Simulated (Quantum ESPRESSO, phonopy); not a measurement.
## NaH: static energy against volume, fitted and tested on a withheld row

System: NaH, 1 Na and 1 H in the cell, space group Fm-3m. From the study “Grüneisen parameters and expansion of NaH (Fm-3m)”.

Method: DFT LDA, scalar-relativistic, plane waves, GBRV ultrasoft pseudopotentials (Quantum ESPRESSO 7.5). Settings shared by all rows: cutoff 45 Ry.

Computed values, one withheld:

| volume (Å³/atom) | static energy (meV/atom) |
| --- | --- |
| 12.534 | 1.21 |
| 12.728 | 0.31 |
| 12.922 | 0.00 |
| 13.116 | 0.17 |
| 13.309 | ? |
| 13.568 | 2.36 |

**Question.** Fit the rows given and predict the static energy at volume = 13.309 Å³/atom.

**Law.** Energy against volume follows the Birch–Murnaghan form, which is a polynomial in the Eulerian strain: second order (which fixes B′ at 4), a parabola in t = (V/13.116)^(−2/3) − 1. In symbols, E = c0 + c1 t + c2 t², with static energy in meV/atom.

**Fit.** Least squares on 5 rows gives c0 = 0.16954, c1 = -42.6301 and c2 = 2484.38.

| volume (Å³/atom) | t | computed | fit | computed − fit |
| --- | --- | --- | --- | --- |
| 12.534 | 0.030721 | 1.21 | 1.205 | 0.005 |
| 12.728 | 0.020221 | 0.31 | 0.323 | -0.013 |
| 12.922 | 0.0099839 | 0.00 | -0.008 | 0.008 |
| 13.116 | 0 | 0.17 | 0.170 | 0.000 |
| 13.568 | -0.022334 | 2.36 | 2.361 | -0.001 |

The slope vanishes at t = 0.00858, so the minimum lies at V = 13.116 × (1 + t)^(−3/2) = 12.95 Å³/atom. There B = V d²E/dV² = (4/9)(1 + t)² (d²E/dt²) / V = 27.8 GPa.

**Prediction.** At volume = 13.309 Å³/atom, t = -0.0096912, so the law predicts 0.816 meV/atom. The computed value is 0.83 meV/atom, 0.014 above the prediction. The row lies between fitted rows, so this is an interpolation. The miss is 1.9 times the rms residual of the fit, 0.007.

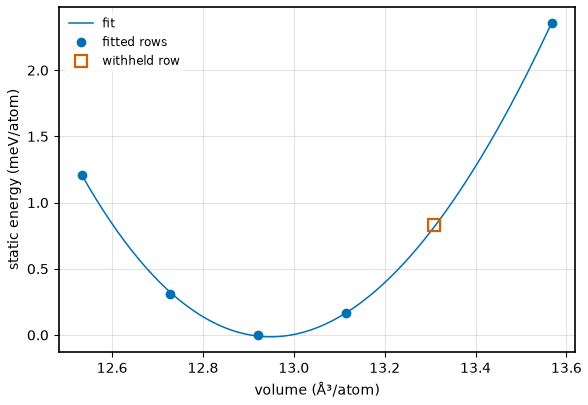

The rows, the fitted law and the withheld row.

Wall times in the study that this comes from, which may hold more runs than are used here (LDA, NaH, cutoff 45 Ry), on shared hosts:

| program | run | atoms | k-mesh | supercell | hardware | runs | wall time |
| --- | --- | --- | --- | --- | --- | --- | --- |
| Quantum ESPRESSO's pw.x | SCF | 2 | 6×6×6 | – | 8 MPI ranks of Intel Xeon at 2.70GHz | 1 | 2.2 s |
| Quantum ESPRESSO's pw.x | cell relaxation | 2 | 8×8×8 | – | 8 MPI ranks of Intel Xeon at 2.70GHz | 1 | 7.2 s |
| Quantum ESPRESSO's pw.x | SCF | 2 | 8×8×8 | – | 8 MPI ranks of Intel Xeon at 2.70GHz | 6 | 2.2 to 2.8 s each |
| Quantum ESPRESSO's ph.x | phonons by linear response | 2 | 8×8×8 | – | 8 MPI ranks of Intel Xeon at 2.70GHz | 6 | 13 to 18 s each |
| Quantum ESPRESSO's pw.x | SCF | 16 in the unit cell | 3×3×3 | 2×2×2 | 4 MPI ranks of Intel Xeon at 2.70GHz | 7 | 18 to 27 s each |

Each time is that of one step. Some steps read the files of earlier runs, which need not all be listed here.

[Hosts, paths, dates, database ids (printed as entryN), source tags and the programs' standing remarks are cut or masked in the printed files.]

[A step with changed settings may run another functional than the one named; its input shows which.]
